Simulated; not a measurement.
Run report: Al₃Ru₄C, single-point calculation

The run: single-point calculation of Al₃Ru₄C (slab, 8 atoms in the cell). Method and program: DFT, PBEsol, plane waves, PAW, no spin polarisation.

The structure derives from an entry of the Crystallography Open Database. Figures and captions count atoms from 1; the log counts them from 0 in places.

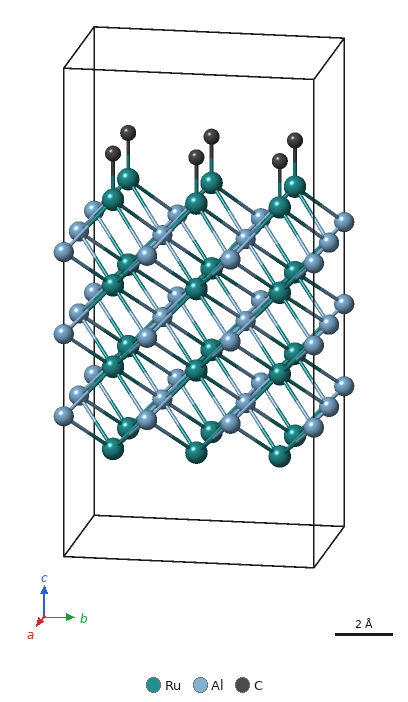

**Figure 1.** The structure (ball-and-stick view of the 2 × 3 repeat of the cell, with the vacuum cut short, seen slightly off an axis). An atom can appear more than once, as a periodic image. Near neighbours in the periodic cell (some may lie outside the picture): Ru has 4 Al at 2.58 Å; Al has 8 Ru at 2.56 to 2.64 Å; Ru has 8 Al at 2.56 to 2.59 Å; Ru has 4 Al at 2.64 Å and 1 C at 1.67 Å; C has 1 Ru at 1.67 Å.

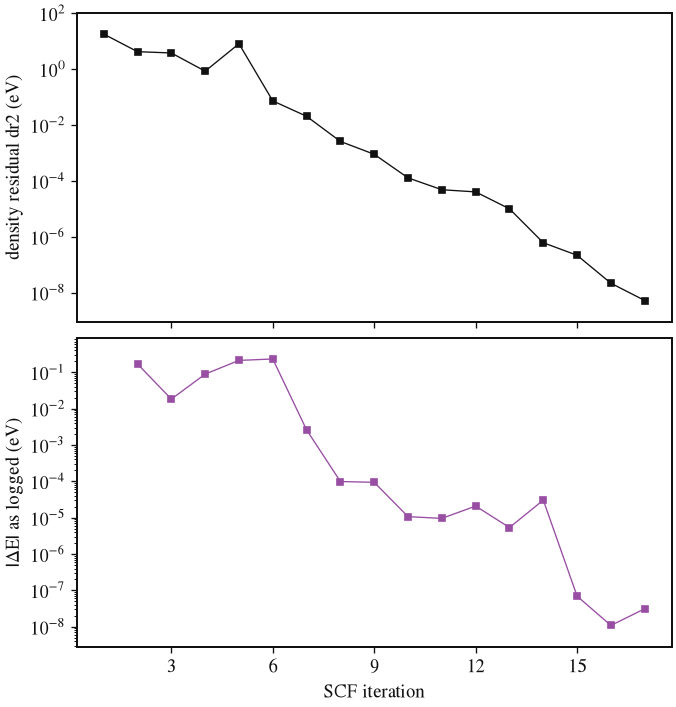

**Figure 2.** Convergence of the self-consistent field: density residual dr2 and size of the energy change against the SCF iteration. The residual comes down, with one marked jump up, by a factor of about 10, at step 5.

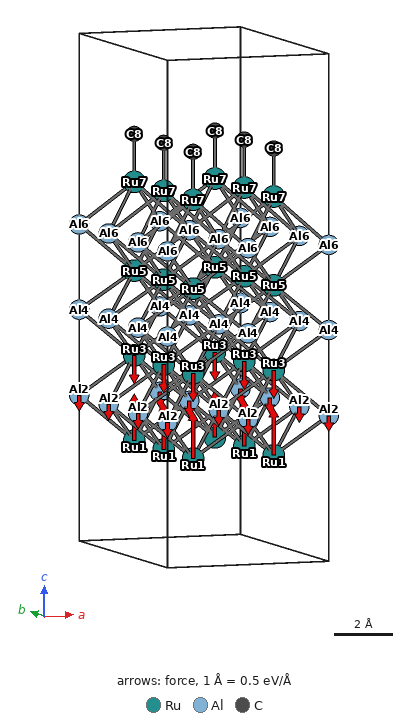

**Figure 3.** Forces on the atoms as red arrows (ball-and-stick view of the 2 × 3 repeat of the cell, with the vacuum cut short, seen slightly off an axis; atoms are numbered from 1 in the order of the input); the smallest are left out. The largest act on Ru1 (0.83 eV/Å); Ru3 (0.51 eV/Å); Al2 (0.29 eV/Å). The geometry is not a stationary point of this energy.

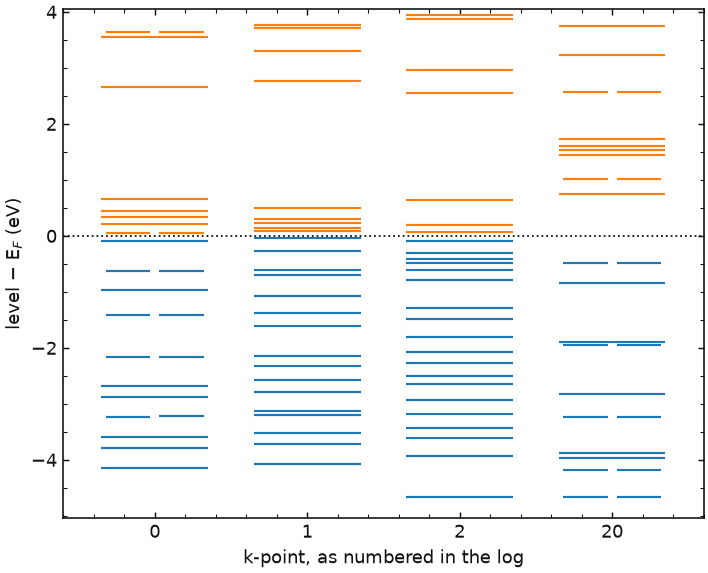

**Figure 4.** Kohn–Sham levels near the Fermi level (dotted) at the few k-points that the log prints; levels within 0.02 eV of each other stand side by side. The system is metallic on the full mesh.

The input that produced these results follows, with the program's output.

**Input file**
```yaml
crystal:
  lattice:
    - [2.9764078218, 0.0, 0.0]
    - [0.0, 2.9764078218, 0.0]
    - [0.0, 0.0, 27.9292234653]
  atoms:
    - { symbol: Ru, position: [0.5, 0.5, 0.3043407207] }
    - { symbol: Al, position: [0.0, 0.0, 0.3576255503] }
    - { symbol: Ru, position: [0.5, 0.5, 0.4109103798] }
    - { symbol: Al, position: [0.0, 0.0, 0.4643756501] }
    - { symbol: Ru, position: [0.5, 0.5, 0.5166892999] }
    - { symbol: Al, position: [0.0, 0.0, 0.5708039777] }
    - { symbol: Ru, position: [0.5, 0.5, 0.627635822] }
    - { symbol: C, position: [0.5, 0.5, 0.6876046498] }
kpoints:
  mp_grid: { grid: [10, 10, 1] }
hamiltonian:
  xc: pbesol
scf:
  occupations: { method: cold, width: 0.01 }
  convergence: { dr2_threshold: 1.0e-08 }
output:
  forces: true
  eigenvalues: true
efield:
  axis: 3
  dipole_correction: true
  ramp_width: 0.04
accuracy: high
```

Launch command:
```bash
dft run input.yaml --threads 2 --pin off --max-ram 5120MiB --backend cpu --events-out ev --progress --plain --runs-dir out
```

**What the program printed**
```
Engine: dft, x86_64-unknown-linux-gnu
Pseudopotentials: kind: paw
Pseudopotential: Ru, paw, valence charge 16, recommended cutoff 420 eV (normal), Ru.paw
Pseudopotential: Al, paw, valence charge 3, recommended cutoff 420 eV (normal), Al.paw
Pseudopotential: C, paw, valence charge 4, recommended cutoff 420 eV (normal), C.paw
Functional definition: PBEsol
  exchange = pbesol_x
  correlation = pbesol_c
Crystal: 8 atoms, lattice volume = 247.425 Å³
Basis set: ecut = 420 eV, 4697 PW (Γ), exchange–correlation on 48×48×432 points (8 copies of the dense FFT grid, shifted against one another)
Bands: 47, of which v1, the nominal top of the filled ones, is band 39 counted from 1 (38 counted from 0)
Symmetry: 8 space group operations
Space group: P4mm (ITA 99), of the structure as read, at distance tolerance 6.3e-5 Å
k-points: 21 of 100
Non-local potential: Ru, projectors of the file, l = 0: 3, l = 1: 2, l = 2: 2, l = 3: 1
Non-local potential: Al, projectors of the file, l = 0: 2, l = 1: 2, l = 2: 1
Non-local potential: C, projectors of the file, l = 0: 2, l = 1: 2, l = 2: 1
PAW form: soft (Blöchl's): semilocal exchange-correlation on the pseudo side does not see the compensation charge
PAW frozen core: Ru, regenerated for the run's functional, and the local potential with it (the file was generated under x = pbe(κ = 0.804, μ = 0.2195149727645171), c = pbe(β = 0.06672455060314922))
PAW frozen core: Al, regenerated for the run's functional, and the local potential with it (the file was generated under x = pbe(κ = 0.804, μ = 0.2195149727645171), c = pbe(β = 0.06672455060314922))
PAW frozen core: C, regenerated for the run's functional, and the local potential with it (the file was generated under x = pbe(κ = 0.804, μ = 0.2195149727645171), c = pbe(β = 0.06672455060314922))
PAW one-centre angular grid: Ru, 590 points (default); XC on 64 Gauss nodes
PAW one-centre angular grid: Al, 110 points (default); XC on 64 Gauss nodes
PAW one-centre angular grid: C, 110 points (default); XC on 64 Gauss nodes
Initial density: superposition of atomic densities (neutral atoms: chi_scale 0, normalization atom), corrected by the library's trained network
Initial wavefunctions: pseudopotential atomic-orbital guess
Functional: x = pbesol(κ = 0.804, μ = 0.12345679012345678), c = pbesol(β = 0.046)
SCF iter   1: F=—  HF=-25083.758981 eV  |F-HF|=—  |Δ(HF+E_count)|=         —  Δρ=2.13e-2  dr2=1.80e1  ethr=1.77e-3  p=-0.168 e·Å  D=-1.23e-1 V/Å  ΔV_dip=3.44 eV  dr2_dipole=1.18e1  V_vac-E_F(+/−)=7.62/4.18 eV  ⟨swp⟩=10.5  Hψ=5105  notcnv=0
efield: sawtooth ramp at fractional position 0.9760 (placed from the atoms, in the widest stretch of the axis that holds none; the zero of the levels goes with the place), width 0.0400; the density the first Hamiltonian is built on has a dipole p = -0.168 e·Å; the dipole correction subtracts the counter field D = -1.23e-1 V/Å, which shifts the + side's vacuum level by +3.44 eV against the − side's; the planar-averaged density in the ramp window peaks in size at 5.9e-5 e/Å³
preconditioner: auto → LDOS  [metal: Δε(μ)=0.005 eV  Ē_g=5.493 eV  σ=0.010 eV  W_gap=0.36  n_scr=46 (ndim 8)  ℏωp=15.8 eV  f_vac=0.510  D(μ)=28.49/eV (n_scr^D=364)  β→1.0]
SCF iter   2: F=—  HF=-25083.590102 eV  |F-HF|=—  |Δ(HF+E_count)|=   1.69e-1  S|Δr|=    0.00e0  Δρ=1.66e-2  dr2=4.21e0  ethr=1.77e-3  p=-0.139 e·Å  D=-1.02e-1 V/Å  ΔV_dip=2.84 eV  dr2_dipole=1.13e0  V_vac-E_F(+/−)=7.22/4.38 eV  ⟨swp⟩=2.6  Hψ=1829  notcnv=0  defer=58
SCF iter   3: F=—  HF=-25083.571767 eV  |F-HF|=—  |Δ(HF+E_count)|=   1.83e-2  S|Δr|=    0.00e0  Δρ=1.77e-2  dr2=3.79e0  ethr=1.77e-3  p=-0.137 e·Å  D=-9.98e-2 V/Å  ΔV_dip=2.79 eV  dr2_dipole=3.56e-1  V_vac-E_F(+/−)=7.17/4.38 eV  ⟨swp⟩=2.0  Hψ=1364  notcnv=0  defer=58
SCF iter   4: F=—  HF=-25083.482882 eV  |F-HF|=—  |Δ(HF+E_count)|=   8.89e-2  S|Δr|=    0.00e0  Δρ=7.67e-3  dr2=8.43e-1  ethr=1.77e-3  p=-0.099 e·Å  D=-7.26e-2 V/Å  ΔV_dip=2.03 eV  dr2_dipole=5.12e-1  V_vac-E_F(+/−)=6.41/4.39 eV  ⟨swp⟩=2.1  Hψ=1386  notcnv=0  defer=52
SCF iter   5: F=—  HF=-25083.695256 eV  |F-HF|=—  |Δ(HF+E_count)|=   2.12e-1  S|Δr|=    0.00e0  Δρ=2.01e-2  dr2=8.10e0  ethr=1.10e-3  p=-0.111 e·Å  D=-8.08e-2 V/Å  ΔV_dip=2.26 eV  dr2_dipole=1.38e-1  V_vac-E_F(+/−)=6.45/4.19 eV  ⟨swp⟩=2.3  Hψ=1309  notcnv=0  defer=54  recentre
SCF iter   6: F=—  HF=-25083.463668 eV  |F-HF|=—  |Δ(HF+E_count)|=   2.32e-1  S|Δr|=    0.00e0  Δρ=2.45e-3  dr2=7.29e-2  ethr=1.10e-3  p=-0.112 e·Å  D=-8.20e-2 V/Å  ΔV_dip=2.29 eV  dr2_dipole=2.44e-2  V_vac-E_F(+/−)=6.65/4.36 eV  ⟨swp⟩=2.1  Hψ=1346  notcnv=0  defer=53
SCF iter   7: F=—  HF=-25083.461065 eV  |F-HF|=—  |Δ(HF+E_count)|=   2.60e-3  S|Δr|=    0.00e0  Δρ=1.63e-3  dr2=2.05e-2  ethr=9.46e-5  p=-0.109 e·Å  D=-7.97e-2 V/Å  ΔV_dip=2.23 eV  dr2_dipole=4.95e-3  V_vac-E_F(+/−)=6.63/4.41 eV  ⟨swp⟩=2.4  Hψ=1388  notcnv=0  defer=55
SCF iter   8: F=—  HF=-25083.461164 eV  |F-HF|=—  |Δ(HF+E_count)|=   9.89e-5  S|Δr|=    0.00e0  Δρ=7.25e-4  dr2=2.58e-3  ethr=2.66e-5  p=-0.107 e·Å  D=-7.82e-2 V/Å  ΔV_dip=2.18 eV  dr2_dipole=2.38e-6  V_vac-E_F(+/−)=6.62/4.43 eV  ⟨swp⟩=1.9  Hψ=1059  notcnv=0  defer=55
SCF iter   9: F=—  HF=-25083.461258 eV  |F-HF|=—  |Δ(HF+E_count)|=   9.40e-5  S|Δr|=    0.00e0  Δρ=3.71e-4  dr2=8.95e-4  ethr=3.35e-6  p=-0.106 e·Å  D=-7.73e-2 V/Å  ΔV_dip=2.16 eV  dr2_dipole=8.62e-5  V_vac-E_F(+/−)=6.60/4.45 eV  ⟨swp⟩=2.1  Hψ=1274  notcnv=0  defer=55
SCF iter  10: F=—  HF=-25083.461268 eV  |F-HF|=—  |Δ(HF+E_count)|=   1.07e-5  S|Δr|=    0.00e0  Δρ=1.74e-4  dr2=1.28e-4  ethr=1.16e-6  p=-0.106 e·Å  D=-7.72e-2 V/Å  ΔV_dip=2.16 eV  dr2_dipole=2.87e-6  V_vac-E_F(+/−)=6.61/4.45 eV  ⟨swp⟩=1.9  Hψ=1072  notcnv=0  defer=55
SCF iter  11: F=—  HF=-25083.461278 eV  |F-HF|=—  |Δ(HF+E_count)|=   9.58e-6  S|Δr|=    0.00e0  Δρ=9.69e-5  dr2=4.82e-5  ethr=1.66e-7  p=-0.105 e·Å  D=-7.70e-2 V/Å  ΔV_dip=2.15 eV  dr2_dipole=4.27e-7  V_vac-E_F(+/−)=6.61/4.46 eV  ⟨swp⟩=2.0  Hψ=1284  notcnv=0  defer=55
SCF iter  12: F=—  HF=-25083.461257 eV  |F-HF|=—  |Δ(HF+E_count)|=   2.09e-5  S|Δr|=    0.00e0  Δρ=6.58e-5  dr2=4.03e-5  ethr=6.27e-8  p=-0.105 e·Å  D=-7.68e-2 V/Å  ΔV_dip=2.14 eV  dr2_dipole=1.22e-5  V_vac-E_F(+/−)=6.61/4.46 eV  ⟨swp⟩=2.0  Hψ=1308  notcnv=0  defer=55
SCF iter  13: F=—  HF=-25083.461252 eV  |F-HF|=—  |Δ(HF+E_count)|=   5.36e-6  S|Δr|=    0.00e0  Δρ=2.66e-5  dr2=9.99e-6  ethr=5.23e-8  p=-0.105 e·Å  D=-7.68e-2 V/Å  ΔV_dip=2.14 eV  dr2_dipole=3.71e-6  V_vac-E_F(+/−)=6.61/4.46 eV  ⟨swp⟩=1.2  Hψ=937  notcnv=0  defer=55
SCF iter  14: F=—  HF=-25083.461221 eV  |F-HF|=—  |Δ(HF+E_count)|=   3.05e-5  S|Δr|=    0.00e0  Δρ=9.48e-6  dr2=6.10e-7  ethr=1.30e-8  p=-0.105 e·Å  D=-7.67e-2 V/Å  ΔV_dip=2.14 eV  dr2_dipole=8.94e-8  V_vac-E_F(+/−)=6.61/4.46 eV  ⟨swp⟩=2.0  Hψ=1159  notcnv=0  defer=55
SCF iter  15: F=—  HF=-25083.461221 eV  |F-HF|=—  |Δ(HF+E_count)|=   6.97e-8  S|Δr|=    0.00e0  Δρ=4.03e-6  dr2=2.17e-7  ethr=7.92e-10  p=-0.105 e·Å  D=-7.67e-2 V/Å  ΔV_dip=2.14 eV  dr2_dipole=4.72e-8  V_vac-E_F(+/−)=6.61/4.46 eV  ⟨swp⟩=2.0  Hψ=1336  notcnv=0  defer=55
SCF iter  16: F=—  HF=-25083.461221 eV  |F-HF|=—  |Δ(HF+E_count)|=   1.09e-8  S|Δr|=    0.00e0  Δρ=1.73e-6  dr2=2.17e-8  ethr=2.81e-10  p=-0.105 e·Å  D=-7.67e-2 V/Å  ΔV_dip=2.14 eV  dr2_dipole=4.34e-9  V_vac-E_F(+/−)=6.61/4.46 eV  ⟨swp⟩=1.0  Hψ=934  notcnv=0  defer=55
SCF iter  17: F=-25083.461221 eV  HF=-25083.461221 eV  |F-HF|=4.75e-9  |Δ(HF+E_count)|=   3.13e-8  S|Δr|=    0.00e0  Δρ=9.21e-7  dr2=5.22e-9  ethr=1.30e-11  p=-0.105 e·Å  D=-7.67e-2 V/Å  ΔV_dip=2.14 eV  dr2_dipole=3.03e-10  V_vac-E_F(+/−)=6.61/4.46 eV  ⟨swp⟩=15.8  Hψ=4477  notcnv=0
SCF 1 converged in 17 iterations: F = -25083.461221 eV  dr2 = 5.22e-9
  greatest PAW one-centre occupation: 0.999 electrons in one spin orbital (limit 2), on the Ru atom at site 0 (counted from 0), in its partial waves of l = 0
SCF converged after 17 iterations
Stability not checked: this state was not tested for a lower state beside it, because cold or Methfessel-Paxton smearing, or corrected tetrahedra, fill the levels in a way that the test cannot read (fill_not_monotonic; see scf.lower_state_search)
Free energy (F): -25083.461221 eV
Harris-Foulkes:  -25083.461221 eV  (|F-HF|=4.75e-9)
Internal energy: -25083.461261 eV  (E = F + TS)
E sigma→0 (E₀):  -25083.461235 eV
Entropy (-TS):   0.000039 eV (0.005 meV/atom)
Fermi energy:    3.474158 eV
Dipole field:    D = -0.076749 V/Å  (p = -0.104943 e·Å, saw-weighted, corrected)
Work function:   Φ+ = 6.6077 eV   Φ− = 4.4641 eV
Levels:          The Fermi level and band energies are counted from a zero that moves with the ramp; work functions are not
--- Per-component energies (eV) ---
  E_band       = -1450.146568
  E_kinetic    = 2219.636015
  E_local      = -98334.285720  (includes V_loc(G=0)·N_el)
  E_nonlocal   = 1447.290730
  E_hartree    = 47615.836689
  E_xc         = -921.841022
  E_vxc        = -1098.569497  (∫ρ·V_xc dr)
  E_paw        = -15060.977788  (= ΣΔE_a)
  E_vpaw       = -912.675212  (= ΣTr[D̂ρ^β])
  E_aug_tail   = -0.000757  (compensation charges beyond the density's cutoff)
  E_efield     = 0.004027  (sawtooth field / dipole correction)
  E_vefield    = -3.224050  (∫n·V_field dr)
  E_ewald      = 37949.784864
  E_core_change = 1.091702  (= ΣΔE_core)
  E_smearing   = 0.000039  (= −TS)
  E_closure    = 0.000000  (closes the sum)
  Σ components = -25083.461221   (vs F -25083.461221, Δ=0.00e0)
--- Forces (eV/Å), atoms counted from 1 ---
  atom   1  Ru     0.00000000     0.00000000     0.82961405
  atom   2  Al    -0.00000000     0.00000000    -0.29360772
  atom   3  Ru    -0.00000000     0.00000000    -0.50785372
  atom   4  Al    -0.00000000     0.00000000    -0.00271368
  atom   5  Ru     0.00000000     0.00000000     0.00822511
  atom   6  Al    -0.00000000     0.00000000    -0.03260452
  atom   7  Ru     0.00000000    -0.00000000     0.05068521
  atom   8  C     -0.00000000     0.00000000    -0.05177295
  max |Σ_I F_I| component: 2.82e-5 eV/Å
--- Band table (eV; the first three rows and the last of 21) ---
  k-point 0: bands = ["-68.7818", "-68.3569", "-68.2998", "-68.2552", "-39.3717", "-38.5578", "-38.5578", "-38.5445", "-38.3762", "-38.3266", "-38.2933", "-38.2933", "-38.2245", "-38.2245", "-38.2182", "-38.2182", "-6.5433", "-5.8696", "-4.8567", "-3.3565", "-1.8991", "-0.6711", "-0.3140", "-0.1154", "0.2415", "0.2539", "0.5920", "0.7953", "1.3105", "1.3105", "2.0631", "2.0631", "2.5090", "2.8392", "2.8392", "3.3752", "3.5259", "3.5259", "3.6832", "3.8149", "3.9260", "4.1241", "6.1403", "7.0179", "7.1165", "7.1165", "7.9591"]
  k-point 1: bands = ["-68.7804", "-68.3553", "-68.2983", "-68.2536", "-39.3698", "-38.5771", "-38.5562", "-38.5420", "-38.3742", "-38.3246", "-38.3145", "-38.2915", "-38.2456", "-38.2379", "-38.2226", "-38.2165", "-6.4425", "-5.6997", "-4.7026", "-3.2592", "-1.7061", "-0.6049", "-0.2517", "-0.0497", "0.2818", "0.3531", "0.6876", "0.8962", "1.1497", "1.3367", "1.8664", "2.0980", "2.4080", "2.7782", "2.8626", "3.2097", "3.4418", "3.5630", "3.6153", "3.7109", "3.7669", "3.9688", "6.2358", "6.7717", "7.1854", "7.2422", "8.1602"]
  k-point 2: bands = ["-68.7765", "-68.3511", "-68.2944", "-68.2494", "-39.3646", "-38.6275", "-38.5520", "-38.5356", "-38.3711", "-38.3675", "-38.3194", "-38.3006", "-38.2892", "-38.2868", "-38.2179", "-38.2122", "-6.1839", "-5.1910", "-4.2612", "-3.0222", "-1.1808", "-0.4589", "-0.1274", "0.0403", "0.2856", "0.5419", "0.8260", "0.9779", "1.2104", "1.4062", "1.6595", "1.9877", "2.1916", "2.6928", "2.8614", "2.9851", "3.0592", "3.1663", "3.3887", "3.5455", "3.6599", "4.1124", "6.0283", "6.4355", "7.3405", "7.4186", "8.1174"]
  k-point 20: bands = ["-68.7510", "-68.3239", "-68.2682", "-68.2220", "-39.3315", "-38.7358", "-38.7358", "-38.4959", "-38.4855", "-38.4855", "-38.4167", "-38.4167", "-38.3993", "-38.3993", "-38.3354", "-38.2852", "-4.7689", "-2.4481", "-1.8052", "-1.1969", "-1.1969", "-0.7108", "-0.7108", "-0.5008", "-0.3967", "0.2356", "0.2356", "0.6583", "1.5217", "1.5217", "1.5765", "2.6256", "2.9859", "2.9859", "4.2149", "4.4864", "4.4864", "4.9110", "5.0076", "5.0821", "5.2089", "6.0368", "6.0368", "6.7057", "7.2195", "7.7968", "7.7968"]
```

**Key numbers**

| quantity | value |
| --- | --- |
| outcome | converged |
| electrons treated | 77 |
| free energy | −25083.4612 eV |
| Fermi energy | 3.474 eV |
| gap on the k-point mesh | none (metallic) |
| largest force (length of the vector) | 0.830 eV/Å |
| hardware | 2 threads of Intel Xeon @ 2.90GHz (Ice Lake), 32 GiB of memory available, shared host |
| wall time | 10 s (CPU time 20 s) |
| peak memory | 0.58 GiB |

**Remarks**

Settings chosen away from the usual ones: scf.occupations.method set to cold (from gaussian); scf.occupations.width set to 0.01 (from 0.1); accuracy set to high; scf.convergence.dr2_threshold set to 1e-08; basis.ecutwfc removed.
